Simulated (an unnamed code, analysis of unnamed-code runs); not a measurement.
# S_Si (0) in a 64-atom cell of Si (Fd-3m), part 2 of 2

One charge state (0) of a substitutional impurity in Si (Fd-3m), run in a cell of 64 host atoms with 1 Si taken out and 1 S put in.

unnamed code; plane-wave PAW DFT, r2SCAN; relaxation and single points of a defect supercell.

So far: The starting structure; Relaxing the atoms, r2SCAN.

## 3. Single point

Level of this step: plane-wave PAW DFT, r2SCAN; single point of a neutral defect supercell on the structure relaxed with r2SCAN (unnamed code).

Defect states can disperse in a cell of this size, so the energy is taken again at a 2×2×2 shifted mesh, on the relaxed structure. This run also reports how far each state near the gap is spread, and the spin density at the nuclei.

The sampling is now a 2×2×2 shifted mesh.

q0_M2.point/input.yaml reads:

```yaml
crystal:
  checkpoint: "../q0_M2.relax_smeared.run"
  host: checkpoint
basis:
  ecutwfc: 500
  xc_grid: 2
hamiltonian:
  xc: r2scan
kpoints:
  mp_grid: { grid: [2, 2, 2], shift: [0.5, 0.5, 0.5] }
magnetization:
  spin_polarized: true
  initial_magnetization: 2
  spin_locking: { lock_magnetization: hard }
scf:
  occupations: { method: fermi_dirac, width: 0.01 }
  max_iter: 100
output:
  forces: true
  eigenvalues: true
  charged_corrections:
    epsilon: 13.23
    static_epsilon: 13.23
    defect_position: [0.5, 0.5, 0.5]
  eigenstates: { localisation: true }
  populations: true
  efg: {}
  band_densities: [{ bands: [v1, v1] }, { bands: [c1, c1] }]
  write_density: true
  write_potential: true
  volumetric_format: npy
checkpoint:
  read: "../q0_M2.relax_smeared.run"
  write: "../q0_M2.point.run"
  compress: false
  write_wavefunctions: false
  write_every: 100000
```

Command:

```bash
$ dft run input.yaml --threads 4 --pin off --max-ram 8478MiB --backend cpu --events-out ev --progress --plain --runs-dir out
```

Numbers of over 12 decimals in the logs are rounded to 6 here.

What it wrote:

```text
[...]
crystal.checkpoint: the structure is that of <dir>, a `relax` run, at its step 7: its result, under r2scan at a charge of 0 e; 64 atoms read, 0 with a starting moment; crystal.structure_sha256 for this input is
[...]
Crystal: 64 atoms, lattice volume = 1290.932 Å³
Basis set: ecut = 500 eV, 32795 PW (Γ), exchange–correlation on 160×160×160 points (8 copies of the dense FFT grid, shifted against one another)
Bands: 194, of which v1, the nominal top of the filled ones, is band 129 counted from 1 (128 counted from 0)
Symmetry: 1 space group operations
[...]
k-points: 4 of 8 (time reversal used)
[...]
Stability of the state it starts from, as read at its close in the collinear treatment: not read, because the mixer in use, unlike msr1, does not test its closes by its own steps (another_mixer); its run was given moments
Starting moments: Σ|m| = 2 μB on 64 of 64 sites; this step starts from the density that it was given
[...]
SCF iter   1: F=—  HF=-41165.275209 eV  |F-HF|=—  |Δ(HF+E_count)|=         —  Δρ=1.35e-3 (↑1.35e-3 ↓1.26e-3)  dr2=1.28e-1  dr2_τ=3.47e-4  dr2_m=1.28e-3  M=2.000 μB ∫|m|=2.247 μB  β_m=1.20  ethr=5.23e-5  ⟨swp⟩=7.1  Hψ=11532  notcnv=0
[...]
spin=Collinear: Resta preconditioning applied to the charge; magnetization (m = ρ↑ − ρ↓) channel mixes plain (no charge-response kernel on spin).
SCF iter   2: F=—  HF=-41165.268515 eV  |F-HF|=—  |Δ(HF+E_count)|=   6.69e-3  Δρ=9.51e-4 (↑9.51e-4 ↓9.40e-4)  dr2=6.88e-2  dr2_τ=5.00e-5  dr2_m=6.98e-5  M=2.000 μB ∫|m|=2.208 μB  β_m=1.20  ethr=4.94e-5  ⟨swp⟩=2.9  Hψ=2649  notcnv=0  κ⁻¹=1.0e0(r=1)
[...]
SCF iter  13: F=-41165.257690 eV  HF=-41165.257690 eV  |F-HF|=2.62e-10  |Δ(HF+E_count)|=  2.33e-10  Δρ=1.89e-7 (↑1.79e-7 ↓1.89e-7)  dr2=2.08e-9  dr2_τ=4.29e-12  dr2_m=3.01e-11  M=2.000 μB ∫|m|=2.191 μB  ethr=2.16e-12  ⟨swp⟩=7.0  Hψ=7123  notcnv=0
SCF 1 converged in 13 iterations: F = -41165.257690 eV  dr2 = 2.08e-9
[...]
this state was not tested for a lower state beside it, because the mixer in use, unlike msr1, does not test its closes by its own steps (another_mixer; see scf.mixing.algorithm and scf.lower_state_search)
SCF converged after 13 iterations
Magnetization: 2.0000 μB (130.0000 up, 128.0000 down)
Absolute magnetization: 2.1944 μB (∫|ρ↑−ρ↓|, with the PAW one-centre terms)
[...]
Per-site moments (μB) at R_I (Å): [(0.00159808, 0.972687), (0.0013337, 0.971699), (0.0014698, 0.970793), [... 61 left out ...]
Free energy (F): -41165.257690 eV
[...]
Internal energy: -41165.257644 eV  (E = F + TS)
E sigma→0 (E₀):  -41165.257667 eV
Entropy (-TS):   -0.000046 eV (-0.001 meV/atom)
Fermi energy:    6.934306 (↑ 7.080573, ↓ 6.305299) eV
[...]
--- Forces (eV/Å), atoms counted from 1 ---
  atom   1  Si    -0.00086706     0.00140337    -0.00281346
  atom   2  Si    -0.00115759    -0.02114728     0.02065808
  [... 13 atoms left out ...]
  atom  16  Si     0.11617460     0.08692463    -0.08435811
  [... 6 atoms left out ...]
  atom  23  Si     0.04165570    -0.04378661     0.04104549
  [... 3 atoms left out ...]
  atom  27  Si     0.02302954     0.03857351     0.05388686
  [... 6 atoms left out ...]
  atom  34  Si    -0.03856129    -0.05474575     0.02362238
  [... 3 atoms left out ...]
  atom  38  Si    -0.08518423     0.08528364     0.11574140
  [... 12 atoms left out ...]
  atom  51  Si     0.05508755     0.03802944     0.02416916
  [... 5 atoms left out ...]
  atom  57  S     -0.00621524     0.00574616    -0.00796840
  atom  58  Si    -0.03922862    -0.02149396     0.05423541
  [... 1 atom left out ...]
  atom  60  Si     0.05461184    -0.02364582    -0.03933179
  atom  61  Si    -0.08588868    -0.11821088    -0.08407000
  [... 3 atoms left out ...]
  max |Σ_I F_I| component: 6.63e-3 eV/Å
--- PAW observables at the nuclei: V_zz in 10²¹ V/m², potentials from the cell's mean, atoms counted from 1 ---
  [... 30 lines on atoms farther from the defect left out ...]
  atom  16  Si V_zz =    +7.383096   η = 0.0471   by run symmetry: allowed
            electrostatic potential = -1357.109573 V   contact ρ = 12790.495391 e/Å³   contact ρ_s (e/Å³): all electrons +0.709827, valence +0.669282
  [... 12 lines on atoms farther from the defect left out ...]
  atom  23  Si V_zz =    +4.878832   η = 0.0011   by run symmetry: allowed
[...]
atom  27  Si V_zz =    +0.810638   η = 0.1985   by run symmetry: allowed
[...]
atom  34  Si V_zz =    +0.812456   η = 0.1987   by run symmetry: allowed
[...]
atom  38  Si V_zz =    +7.380541   η = 0.0471   by run symmetry: allowed
[...]
atom  51  Si V_zz =    +0.811934   η = 0.1984   by run symmetry: allowed
[...]
atom  57  S  V_zz =   -11.511431   η = 0.0003   by run symmetry: allowed
[...]
atom  58  Si V_zz =    +0.810390   η = 0.2004   by run symmetry: allowed
[...]
atom  60  Si V_zz =    +0.812923   η = 0.1985   by run symmetry: allowed
[...]
atom  61  Si V_zz =    +7.384550   η = 0.0466   by run symmetry: allowed
[...]
--- Band table (eV; the first three rows and the last of 8) ---
[...]
[... further k-points left out ...]
--- Löwdin populations: 64 sites ---
  site symbol       q [e]    m [muB]
     0     Si      3.9619     0.0049
     1     Si      3.9608     0.0061
  [... 13 atoms left out ...]
    15     Si      3.8248     0.1345
  [... 6 atoms left out ...]
    22     Si      3.9855     0.5878
  [... 3 atoms left out ...]
    26     Si      3.9641     0.0092
  [... 6 atoms left out ...]
    33     Si      3.9641     0.0092
  [... 3 atoms left out ...]
    37     Si      3.8248     0.1343
  [... 12 atoms left out ...]
    50     Si      3.9641     0.0092
  [... 5 atoms left out ...]
    56      S      6.1169     0.1234
    57     Si      3.9641     0.0092
  [... 1 atom left out ...]
    59     Si      3.9641     0.0092
    60     Si      3.8248     0.1346
  [... 3 atoms left out ...]
  spilling = 0.010551 (of n_electrons = 258.000000)
--- Band densities, each state counted as filled ---
  window                                       electrons  max residual (eV)  cut levels
  bands: [v1, v1]                    1.000000 + 1.000000             2.6e-4           0
  bands: [c1, c1]                    1.000000 + 1.000000             3.1e-4           1
```

Wall time 5.9 min (4 threads of Arm Neoverse V1, shared host); peak memory 6.6 GiB.

Reading the cycles: dr2 is the Hartree energy of the density residual (eV), the measure of convergence; HF is the Harris–Foulkes estimate of the energy, which meets the free energy F at convergence.

Under r2SCAN at a 2×2×2 shifted mesh the largest force component on this structure is 0.12 eV/Å, so it isn't at rest in these settings.

States next to the filling edge at the first k-point, on the run's own zero (eigenstates.tsv). The participation number counts the atoms that a state is spread over, of 64; bands count from 0.

```tsv
spin	band	energy (eV)	occupation	participation	largest share on	share
down	122	4.907	1.00	58.7	Si19	0.03
down	123	5.192	1.00	49.6	Si1	0.04
down	124	5.207	1.00	52.1	Si1	0.04
down	125	5.261	1.00	54.4	Si9	0.02
down	126	5.710	1.00	60.8	Si64	0.02
down	127	5.729	1.00	62.5	Si17	0.02
down	128	6.930	0.00	32.5	Si23	0.10
down	129	7.188	0.00	60.7	Si23	0.03
down	130	7.232	0.00	62.6	Si58	0.02
down	131	7.462	0.00	54.9	Si23	0.04
down	132	7.536	0.00	52.5	Si23	0.06
up	124	5.181	1.00	51.5	Si1	0.04
up	125	5.244	1.00	54.6	Si9	0.02
up	126	5.689	1.00	60.9	Si49	0.02
up	127	5.697	1.00	62.6	Si17	0.02
up	128	6.442	1.00	10.2	Si23	0.28
up	129	7.001	1.00	33.7	Si16	0.07
up	130	7.210	0.00	63.0	Si58	0.02
up	131	7.301	0.00	55.9	Si61	0.04
up	132	7.397	0.00	53.9	Si61	0.04
up	133	7.611	0.00	61.1	Si16	0.03
up	134	7.676	0.00	54.2	Si61	0.03
```

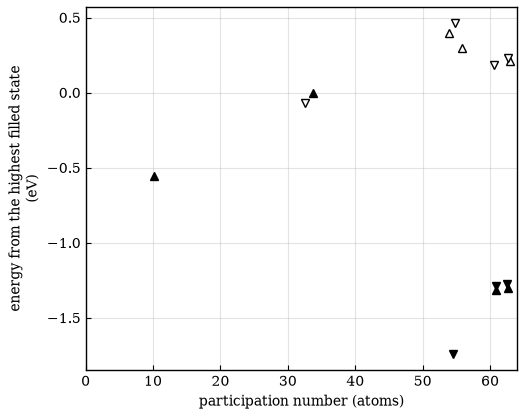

States next to the filling edge at the first k-point: energy against spread. Filled marks are occupied, open marks empty; triangles up and down are the spins.

Under r2SCAN at the first k-point of a 2×2×2 shifted mesh, the highest filled state is spin up, spread over 34 of 64 atoms, and the lowest empty one, 0.07 eV below it, is spin down, spread over 33 of 64 atoms.

Valence electrons by atom (Löwdin), nearest atoms first, with the excess over far atoms of the same element, which can also hold differences between inequivalent host sites (the log counts sites from 0):

```tsv
atom	distance from the centre (Å)	electrons	excess
S57	0.28	6.117	-
Si38	2.43	3.825	-0.136
Si61	2.43	3.825	-0.136
Si16	2.43	3.825	-0.136
Si23	2.61	3.985	0.025
Si51	3.83	3.964	0.004
Si60	3.83	3.964	0.004
Si34	3.83	3.964	0.004
```

The largest moments in the atoms' spheres: Si23 0.20, S57 0.09, Si61 0.05, Si16 0.05, Si38 0.05, Si9 0.02 μB.

Isotropic hyperfine couplings from the contact spin densities (Fermi contact term with core polarisation, no dipolar part), the largest:

```tsv
atom	isotope	distance from the centre (Å)	contact spin density (e/Å³)	A (MHz)
Si23	29Si	2.61	2.56	-168.6
S57	33S	0.28	5.28	134.3
Si61	29Si	2.43	0.710	-46.8
Si16	29Si	2.43	0.710	-46.7
Si38	29Si	2.43	0.709	-46.7
Si9	29Si	7.69	0.494	-32.5
Si33	29Si	7.69	0.494	-32.5
Si17	29Si	7.69	0.493	-32.5
Si22	29Si	5.96	0.266	-17.5
Si24	29Si	5.95	0.266	-17.5
```

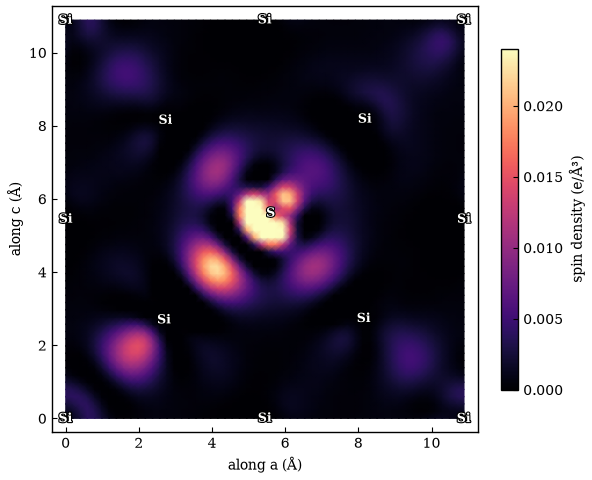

Spin density in the ac plane at fractional y = 0.500, through the centre, with atoms of Si and S within 0.45 Å of it.

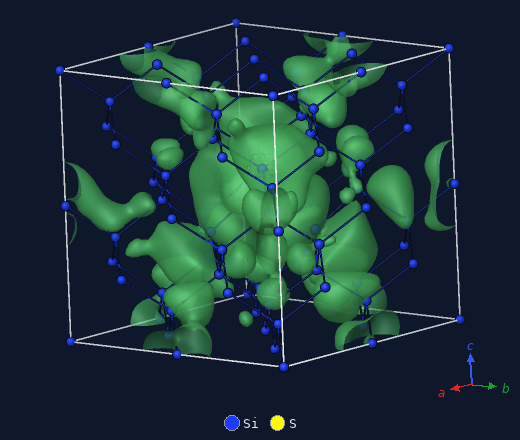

Surface of spin density = 0.0021 e/Å³, which holds about 70 % of the integral of its size. Bonds to atoms that aren't drawn are left out.

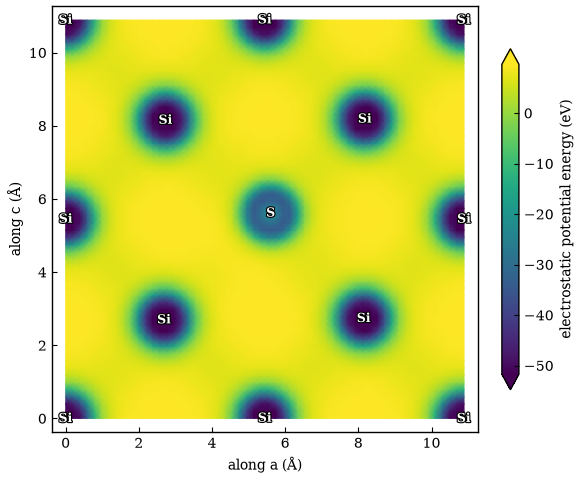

Electrostatic potential energy in the ac plane at fractional y = 0.500, through the centre, with atoms of Si and S within 0.45 Å of it. With pseudopotentials it is smooth inside the atoms' cores, unlike the true potential.

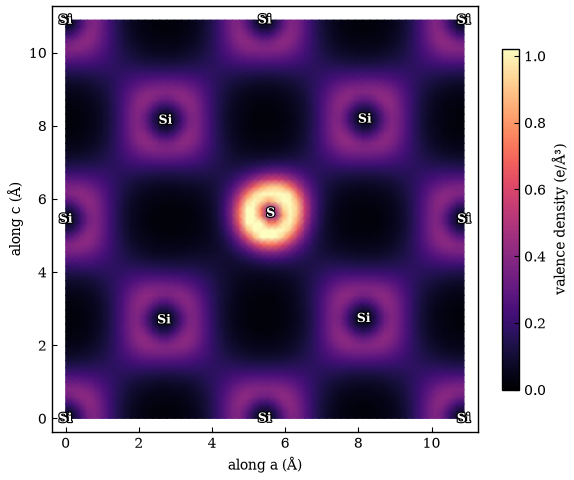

Valence density in the ac plane at fractional y = 0.500, through the centre, with atoms of Si and S within 0.45 Å of it. It is the smooth field of the valence electrons, not physical close to the nuclei.

From the caveats of place-levels on the r2SCAN run of this state at a 2×2×2 shifted mesh, each cut to its opening words:

- charge 0 (2 μB): its moments are held at its close (magnetization.spin_locking), by a field of 0.067 eV a Bohr magneton, and its energy and levels are of the state that this [...]
- charge 0 (2 μB): flagged: stability check not made

## 4. What came out

| Item | Value |
| --- | --- |
| charge | 0 |
| total moment | 2.00 μB, locked in the input |
| energy over the lowest state of this charge, uncorrected | 0.28 eV |
| energy gained in the first finished relaxation of this state as set up | 1.33 eV, from the randomly displaced start |
| largest displacement from the ideal sites | 0.28 Å |
| neighbours of S57 | Si 2.35, Si 2.35, Si 2.35, Si 2.88, Si 3.65, Si 3.65, Si 3.65 Å |
| move of S57 off its site | 0.28 Å |
| highest filled state at the first k-point | spin up, spread over 34 of 64 atoms |
| lowest empty state at the first k-point | 0.07 eV below it, spin down, spread over 33 of 64 atoms |

What this shows: At charge 0 the cell relaxes by 1.33 eV from its start (a figure that depends in part on that start) in its first finished relaxation; after the last one (r2SCAN) atoms stand up to 0.28 Å from the ideal sites; at the first k-point the highest filled state is spread over 34 of 64 atoms and the lowest empty one lies 0.07 eV below it. place-levels (r2SCAN) holds charge 0 at 0 μB (lowest) and 2 μB (0.28 eV over the lowest), and puts (+1/0) at 0.57 eV and (0/−1) at 0.87 eV (with band filling) above the valence top, with a gap of 0.77 eV. Another run of this charge, with another spin or start, lies 0.28 eV lower under r2SCAN at a 2×2×2 shifted mesh, so this is not the ground state. The energy fell by 1.332 eV from the randomly displaced start; against the sites as typed, S57 ends farthest off, by 0.28 Å, once the mean shift is taken out. Under r2SCAN the spin or a carrier reads as spread out; as far as it is, those hyperfine couplings shrink as the cell grows and aren't those of a centre alone. Limits: r2SCAN makes the gap too small and tends to spread out bound carriers; force components of up to 0.12 eV/Å remain in a run at the final settings.

[Logs are printed without paths, hosts, clocks, repeated set-up lines and the standing remarks that a program may print on its own settings, such as how far it seeks lower states.]

[Hosts, paths, dates, database ids (printed as entryN), source tags and the programs' standing remarks are cut or masked in the printed files.]

[A defect's name tells the site on which it was built; relaxed atoms can leave that site.]

[For some hosts the program warned that the k-mesh of the response run may be too coarse for force constants and the static dielectric constant; such warnings are not shown here.]
